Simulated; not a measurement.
# Structure of CaMoO₄

CaMoO₄ in the tetragonal space group I4₁/a, with a = 5.205 Å and c = 11.305 Å. This is the relaxed structure, by PBEsol.

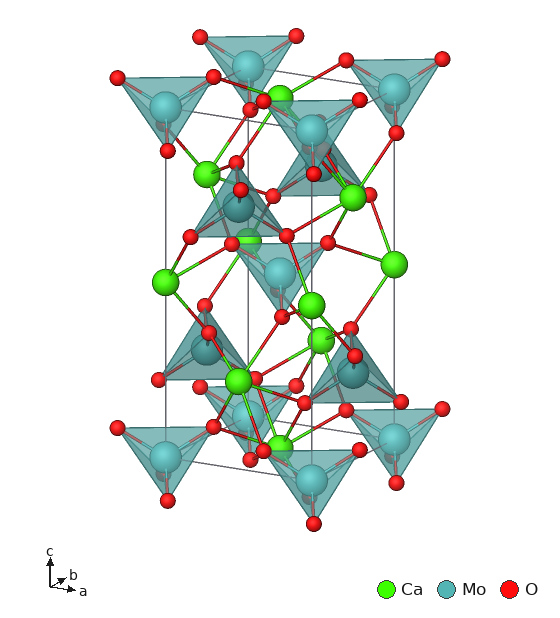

The Mo atoms sit inside the shaded polyhedra. Thin lines mark the conventional cell. Atoms beyond the cell are drawn where they complete the neighbours of those inside.

Each Ca has eight O neighbours, 2.42–2.45 Å away. Each Mo has four O neighbours, 1.78 Å away, at the corners of a tetrahedron. No two MoO₄ tetrahedra have an atom in common. Each O is bound to two Ca and one Mo. Taken together, the bonds run through the whole crystal in three dimensions.

With 4 formula units in a cell of 306.3 Å³ the density is 4.34 g/cm³.

Measured cost: 40 s on 4 threads of Arm Neoverse V2, shared host (cell relaxation, PBEsol, CaMoO4, 12 atoms, k-mesh 7×7×7, cutoff 420 eV).
